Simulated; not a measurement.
# Al16Si: geometry relaxation (part 1 of 2)

- system: Al16Si (slab, 17 atoms in the cell)
- method: DFT PBE, scalar-relativistic, plane waves, PAW, PAW set soft_1, no spin polarisation

The structure derives from an entry of the Crystallography Open Database. The input holds or restrains some coordinates. Forces given for the steps count only the free coordinates.

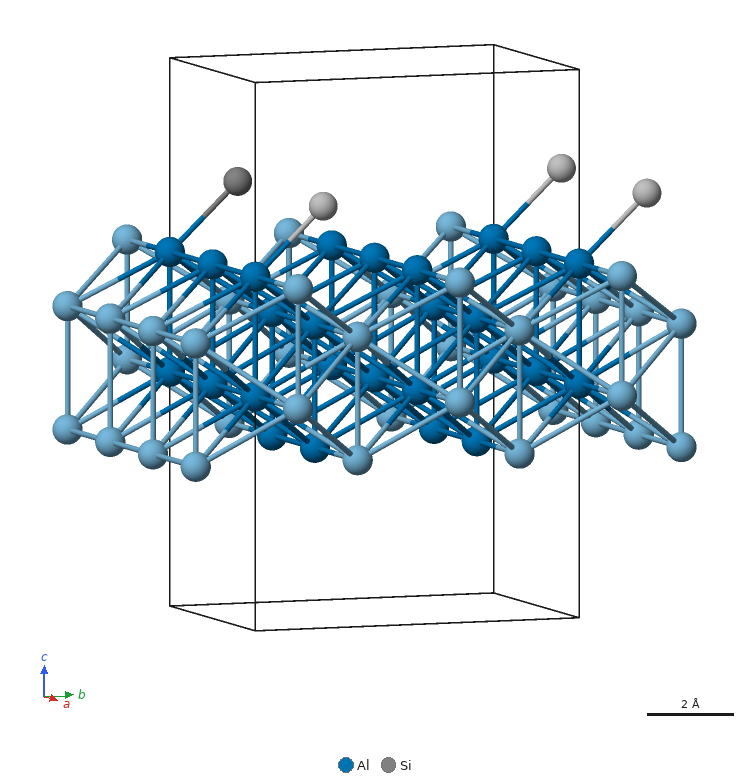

Figure 1. The input geometry (ball-and-stick view of the cell of the calculation, with the vacuum cut short, seen slightly off an axis; neighbours outside the cell are drawn fainter). An atom can appear more than once, as a periodic image.

Input
```yaml
crystal:
  lattice:
    - [5.7135165838, 0.0, 0.0]
    - [0.0, 8.0801326416, 0.0]
    - [0.0, 0.0, 19.7432786844]
  atoms:
    - { symbol: Al, position: [0.25, 0.25, 0.2026005946] }
    - { symbol: Al, position: [0.25, 0.75, 0.2026005946] }
    - { symbol: Al, position: [0.75, 0.25, 0.2026005946] }
    - { symbol: Al, position: [0.75, 0.75, 0.2026005946] }
    - { symbol: Al, position: [0.0, 0.0, 0.2749482107] }
    - { symbol: Al, position: [0.0, 0.5, 0.2749482107] }
    - { symbol: Al, position: [0.5, 0.0, 0.2749482107] }
    - { symbol: Al, position: [0.5, 0.5, 0.2749482107] }
    - { symbol: Al, position: [0.25, 0.25, 0.349546641] }
    - { symbol: Al, position: [0.25, 0.75, 0.349546641] }
    - { symbol: Al, position: [0.75, 0.25, 0.349546641] }
    - { symbol: Al, position: [0.75, 0.75, 0.349546641] }
    - { symbol: Al, position: [0.0, 0.0, 0.4175232906] }
    - { symbol: Al, position: [0.0, 0.5, 0.4175232906] }
    - { symbol: Al, position: [0.5, 0.0, 0.4175232906] }
    - { symbol: Al, position: [0.5, 0.5, 0.4175232906] }
    - { symbol: Si, position: [0.0833333333, 0.1875, 0.5011485572] }
basis:
  ecutwfc: 420
kpoints:
  mp_grid: { grid: [5, 4, 1] }
hamiltonian:
  xc: pbe
  pseudopotentials: { kind: paw, paw: { folder: soft_1 } }
scf:
  occupations: { method: gaussian, width: 0.1 }
output:
  forces: true
  eigenvalues: true
  write_density: true
  write_potential: true
  elf: true
  volumetric_format: npy
relax:
  adjacent_minimum: "off"
  f_tol: 0.025
  max_steps: 16
  constraints:
    - { sites: [0, 1, 2, 3, 4, 5, 6, 7, 8, 9, 10, 11, 12, 13, 14, 15] }
    - { sites: [16], fix: xy }
efield:
  axis: 3
  dipole_correction: true
  ramp_width: 0.04
```

Hardware: 2 threads of Arm Neoverse N1, 98 GiB of memory available, shared host.

Command:
```bash
dft run input.yaml --threads 2 --pin off --max-ram 6144MiB --backend cpu --events-out ev --progress --plain --runs-dir out
```

Log
```
Engine: dft, aarch64-unknown-linux-gnu
Pseudopotentials: kind: paw
Pseudopotential: Al, paw, valence charge 3, recommended cutoff 420 eV (normal), [file]
Pseudopotential: Si, paw, valence charge 4, recommended cutoff 420 eV (normal), [file]
Functional definition: PBE
  parameter kappa = 0.804
  parameter beta = 0.06672455060314922
  exchange = pbe_x(kappa = kappa, mu = beta*pi^2/3)
  correlation = pbe_c(beta = beta)
Crystal: 17 atoms, lattice volume = 911.468 Å³
Basis set: ecut = 420 eV, 17897 PW (Γ), exchange–correlation on 80×120×270 points (8 copies of the dense FFT grid, shifted against one another)
Bands: 43, of which v1, the nominal top of the filled ones, is band 26 counted from 1 (25 counted from 0)
Symmetry: 1 space group operations
Space group: P1 (ITA 1), of the structure as read, at distance tolerance 9.7e-5 Å
k-points: 11 of 20 (time reversal used)
Non-local potential: Al, projectors of the file, l = 0: 2, l = 1: 2, l = 2: 1
Non-local potential: Si, projectors of the file, l = 0: 2, l = 1: 2, l = 2: 1
PAW form: soft (Blöchl's): semilocal exchange-correlation on the pseudo side does not see the compensation charge
PAW one-centre angular grid: Al, 110 points (default); XC on 64 Gauss nodes
PAW one-centre angular grid: Si, 110 points (default); XC on 64 Gauss nodes
Initial density: superposition of atomic densities (neutral atoms: chi_scale 0, normalization atom)
Initial wavefunctions: pseudopotential atomic-orbital guess
Functional: x = pbe(κ = 0.804, μ = 0.2195149727645171), c = pbe(β = 0.06672455060314922)
SCF iter   1: F=—  HF=-9232.193406 eV  |F-HF|=—  |Δ(HF+E_count)|=         —  Δρ=1.71e-2  dr2=1.72e1  ethr=3.10e-3  p=0.000 e·Å  D=1.92e-9 V/Å  ΔV_dip=-0.00 eV  dr2_dipole=1.88e-2  V_vac-E_F(+/−)=6.23/6.23 eV  ⟨swp⟩=10.0  Hψ=3087  notcnv=0
efield: sawtooth ramp at fractional position 0.8319 (placed from the atoms, in the widest stretch of the axis that holds none; the zero of the levels goes with the place), width 0.0400; the density the first Hamiltonian is built on has a dipole p = 0.000 e·Å; the dipole correction subtracts the counter field D = 1.92e-9 V/Å, which shifts the + side's vacuum level by -0.00 eV against the − side's; the planar-averaged density in the ramp window peaks in size at 3.7e-8 e/Å³
preconditioner: auto → LDOS  [metal: Δε(μ)=0.052 eV  Ē_g=6.109 eV  σ=0.100 eV  W_gap=0.28  n_scr=84 (ndim 8)  ℏωp=8.9 eV  f_vac=0.493  D(μ)=7.96/eV (n_scr^D=26)  β→1.0]
SCF iter   2: F=—  HF=-9229.493690 eV  |F-HF|=—  |Δ(HF+E_count)|=    2.70e0  Δρ=9.15e-3  dr2=3.11e0  ethr=3.10e-3  p=-0.203 e·Å  D=-4.02e-2 V/Å  ΔV_dip=0.79 eV  dr2_dipole=1.50e-1  V_vac-E_F(+/−)=4.28/3.49 eV  ⟨swp⟩=3.7  Hψ=1141  notcnv=0  defer=93
SCF iter   3: F=—  HF=-9229.151512 eV  |F-HF|=—  |Δ(HF+E_count)|=   3.42e-1  Δρ=1.49e-3  dr2=1.17e-1  ethr=3.10e-3  p=-0.064 e·Å  D=-1.27e-2 V/Å  ΔV_dip=0.25 eV  dr2_dipole=1.37e-2  V_vac-E_F(+/−)=4.61/4.36 eV  ⟨swp⟩=3.5  Hψ=907  notcnv=0  defer=94
SCF iter   4: F=—  HF=-9229.137132 eV  |F-HF|=—  |Δ(HF+E_count)|=   1.44e-2  Δρ=4.42e-4  dr2=1.11e-2  ethr=2.25e-4  p=-0.093 e·Å  D=-1.85e-2 V/Å  ΔV_dip=0.36 eV  dr2_dipole=2.33e-3  V_vac-E_F(+/−)=4.49/4.13 eV  ⟨swp⟩=2.5  Hψ=770  notcnv=0  defer=92
SCF iter   5: F=—  HF=-9229.136084 eV  |F-HF|=—  |Δ(HF+E_count)|=   1.05e-3  Δρ=1.34e-4  dr2=3.33e-4  ethr=2.14e-5  p=-0.085 e·Å  D=-1.69e-2 V/Å  ΔV_dip=0.33 eV  dr2_dipole=1.12e-6  V_vac-E_F(+/−)=4.45/4.11 eV  ⟨swp⟩=2.5  Hψ=672  notcnv=0  defer=92
SCF iter   6: F=—  HF=-9229.136228 eV  |F-HF|=—  |Δ(HF+E_count)|=   1.44e-4  Δρ=4.46e-5  dr2=7.89e-5  ethr=6.41e-7  p=-0.084 e·Å  D=-1.68e-2 V/Å  ΔV_dip=0.33 eV  dr2_dipole=4.95e-7  V_vac-E_F(+/−)=4.44/4.11 eV  ⟨swp⟩=2.4  Hψ=737  notcnv=0  defer=92
SCF iter   7: F=-9229.136226 eV  HF=-9229.136225 eV  |F-HF|=8.13e-7  |Δ(HF+E_count)|=   2.69e-6  Δρ=1.26e-5  dr2=3.32e-6  ethr=3.00e-8  p=-0.084 e·Å  D=-1.67e-2 V/Å  ΔV_dip=0.33 eV  dr2_dipole=2.95e-8  V_vac-E_F(+/−)=4.44/4.11 eV  ⟨swp⟩=30.9  Hψ=6191  notcnv=0
SCF 1 converged in 7 iterations: F = -9229.136226 eV  dr2 = 3.32e-6
  greatest PAW one-centre occupation: 0.725 electrons in one spin orbital (limit 2), on the Si atom at site 16 (counted from 0), in its partial waves of l = 0
relax step   1: F+E_penalty+E_count = -9229.13622623 eV  Δ(F+E_penalty+E_count) = +0.000e0 eV  max|allowed force component| = 1.250e-1 eV/Å  Δτ_max = 0.0000 Å  (7 SCF iters, dr2 threshold 1.56e-5 eV, accepted)
Initial density: handed on by an earlier stage of this run
Initial wavefunctions: those handed on with the density
iter 1 solved again at ethr=1.55e-6 eV; its pass at ethr=3.10e-3 eV (dr2=8.08e-4 eV) is discarded
SCF iter   1: F=—  HF=-9229.137682 eV  |F-HF|=—  |Δ(HF+E_count)|=         —  Δρ=1.48e-4  dr2=8.86e-4  ethr=1.55e-6  p=-0.084 e·Å  D=-1.67e-2 V/Å  ΔV_dip=0.33 eV  dr2_dipole=1.91e-4  V_vac-E_F(+/−)=4.44/4.11 eV  ⟨swp⟩=2.6  Hψ=1419  notcnv=0  defer=10
efield: sawtooth ramp at fractional position 0.8319 (handed on by an earlier solve), width 0.0400; the density the first Hamiltonian is built on has a dipole p = -0.084 e·Å; the dipole correction subtracts the counter field D = -1.67e-2 V/Å, which shifts the + side's vacuum level by +0.33 eV against the − side's; the planar-averaged density in the ramp window peaks in size at 1.2e-6 e/Å³
preconditioner: auto → LDOS  [metal: Δε(μ)=0.021 eV  Ē_g=5.869 eV  σ=0.100 eV  W_gap=0.12  n_scr=84 (ndim 8)  ℏωp=8.9 eV  f_vac=0.517  D(μ)=5.38/eV (n_scr^D=16)  β→1.0]
SCF iter   2: F=—  HF=-9229.137504 eV  |F-HF|=—  |Δ(HF+E_count)|=   1.78e-4  Δρ=7.40e-5  dr2=3.72e-4  ethr=1.55e-6  p=-0.085 e·Å  D=-1.70e-2 V/Å  ΔV_dip=0.34 eV  dr2_dipole=1.03e-4  V_vac-E_F(+/−)=4.44/4.11 eV  ⟨swp⟩=2.0  Hψ=643  notcnv=0  defer=10
SCF iter   3: F=—  HF=-9229.137473 eV  |F-HF|=—  |Δ(HF+E_count)|=   3.05e-5  Δρ=1.17e-5  dr2=6.13e-6  ethr=7.15e-7  p=-0.085 e·Å  D=-1.68e-2 V/Å  ΔV_dip=0.33 eV  dr2_dipole=1.14e-6  V_vac-E_F(+/−)=4.44/4.11 eV  ⟨swp⟩=2.7  Hψ=638  notcnv=0  defer=10
SCF iter   4: F=-9229.137473 eV  HF=-9229.137473 eV  |F-HF|=8.93e-8  |Δ(HF+E_count)|=   2.19e-7  Δρ=3.42e-6  dr2=3.54e-7  ethr=1.88e-9  p=-0.085 e·Å  D=-1.68e-2 V/Å  ΔV_dip=0.33 eV  dr2_dipole=1.96e-8  V_vac-E_F(+/−)=4.44/4.11 eV  ⟨swp⟩=21.4  Hψ=4702  notcnv=0
SCF 2 converged in 4 iterations: F = -9229.137473 eV  dr2 = 3.54e-7
relax step   2: F+E_penalty+E_count = -9229.13747320 eV  Δ(F+E_penalty+E_count) = -1.247e-3 eV  max|allowed force component| = 3.322e-2 eV/Å  Δτ_max = 0.0157 Å  (4 SCF iters, dr2 threshold 9.76e-7 eV, accepted)
SCF iter   1: F=—  HF=-9229.137681 eV  |F-HF|=—  |Δ(HF+E_count)|=         —  Δρ=5.37e-5  dr2=1.12e-4  ethr=2.17e-6  p=-0.085 e·Å  D=-1.68e-2 V/Å  ΔV_dip=0.33 eV  dr2_dipole=2.33e-5  V_vac-E_F(+/−)=4.44/4.11 eV  ⟨swp⟩=2.1  Hψ=857  notcnv=0
efield: sawtooth ramp at fractional position 0.8319 (handed on by an earlier solve), width 0.0400; the density the first Hamiltonian is built on has a dipole p = -0.085 e·Å; the dipole correction subtracts the counter field D = -1.68e-2 V/Å, which shifts the + side's vacuum level by +0.33 eV against the − side's; the planar-averaged density in the ramp window peaks in size at 1.3e-6 e/Å³
preconditioner: auto → LDOS  [metal: Δε(μ)=0.022 eV  Ē_g=5.870 eV  σ=0.100 eV  W_gap=0.12  n_scr=84 (ndim 8)  ℏωp=8.9 eV  f_vac=0.517  D(μ)=5.37/eV (n_scr^D=16)  β→1.0]
SCF iter   2: F=—  HF=-9229.137670 eV  |F-HF|=—  |Δ(HF+E_count)|=   1.12e-5  Δρ=2.52e-5  dr2=4.13e-5  ethr=2.15e-7  p=-0.085 e·Å  D=-1.69e-2 V/Å  ΔV_dip=0.33 eV  dr2_dipole=1.11e-5  V_vac-E_F(+/−)=4.44/4.11 eV  ⟨swp⟩=2.4  Hψ=821  notcnv=0
SCF iter   3: F=—  HF=-9229.137566 eV  |F-HF|=—  |Δ(HF+E_count)|=   1.04e-4  Δρ=4.38e-6  dr2=7.10e-7  ethr=7.94e-8  p=-0.085 e·Å  D=-1.68e-2 V/Å  ΔV_dip=0.33 eV  dr2_dipole=1.16e-7  V_vac-E_F(+/−)=4.44/4.11 eV  ⟨swp⟩=2.7  Hψ=645  notcnv=0
SCF iter   4: F=-9229.137566 eV  HF=-9229.137566 eV  |F-HF|=7.77e-9  |Δ(HF+E_count)|=   1.17e-7  Δρ=1.21e-6  dr2=4.43e-8  ethr=1.92e-10  p=-0.085 e·Å  D=-1.68e-2 V/Å  ΔV_dip=0.33 eV  dr2_dipole=3.34e-9  V_vac-E_F(+/−)=4.44/4.11 eV  ⟨swp⟩=18.3  Hψ=4240  notcnv=0
SCF 3 converged in 4 iterations: F = -9229.137566 eV  dr2 = 4.43e-8
relax step   3: F+E_penalty+E_count = -9229.13756620 eV  Δ(F+E_penalty+E_count) = -9.300e-5 eV  max|allowed force component| = 1.570e-4 eV/Å  Δτ_max = 0.0056 Å  (4 SCF iters, accepted)
```

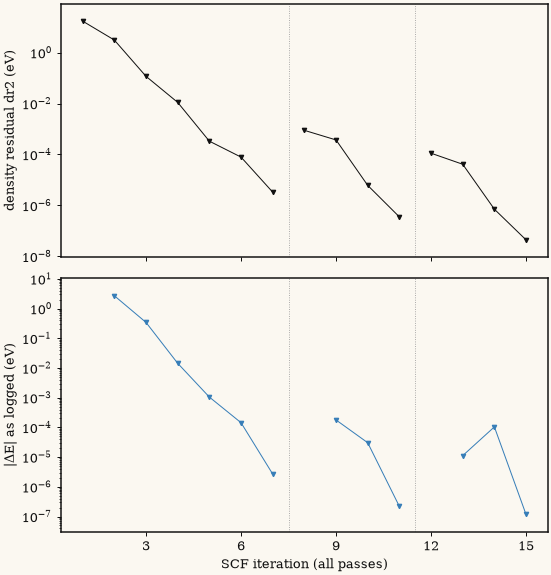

Figure 2. Convergence of the self-consistent field: density residual dr2 and size of the energy change against the SCF iteration. The dotted lines part the SCF passes of the relaxation: geometry steps, rejected trials and re-solves on a re-selected basis. The passes take 7, 4 and 4 iterations.

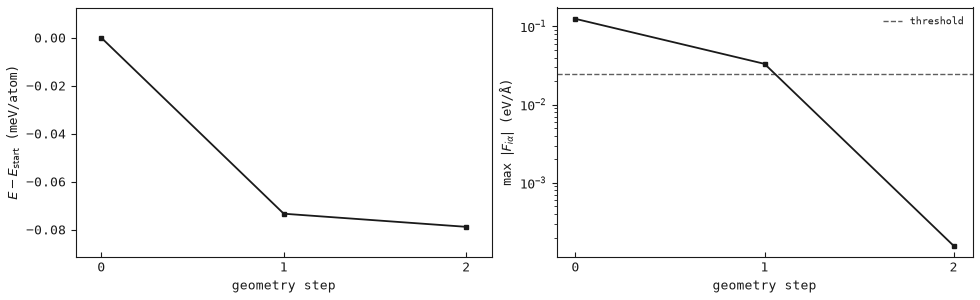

Figure 3. Progress of the restrained relaxation, step by step (the first geometry is step 0 here and step 1 in the log).

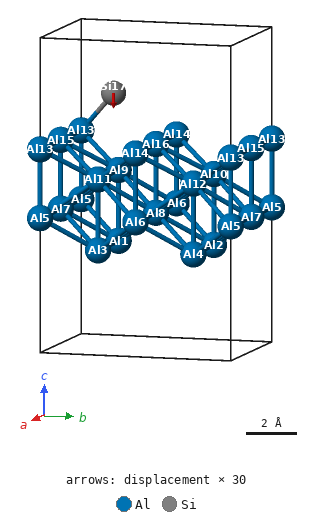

Figure 4. The starting structure with the displacements as red arrows, magnified 30 times (ball-and-stick view of the cell of the calculation, with the vacuum cut short, seen slightly off an axis). The atom that moves furthest is Si17 (0.021 Å). Al stays in place. The cell stays as it was. Distances before and after: Al13–Si17 2.291 → 2.276 Å. After 2 geometry steps the energy has fallen by 0.1 meV per atom. The largest force component goes from 0.12 to 0.00016 eV/Å. (Atoms are counted from 1 in the order of the input.)

Run time: the PBE relaxation behind this (17 atoms in its input) needed 2 min of wall time on 2 threads of Arm Neoverse N1. The machine was shared, so the time is rough. The program was a development build.
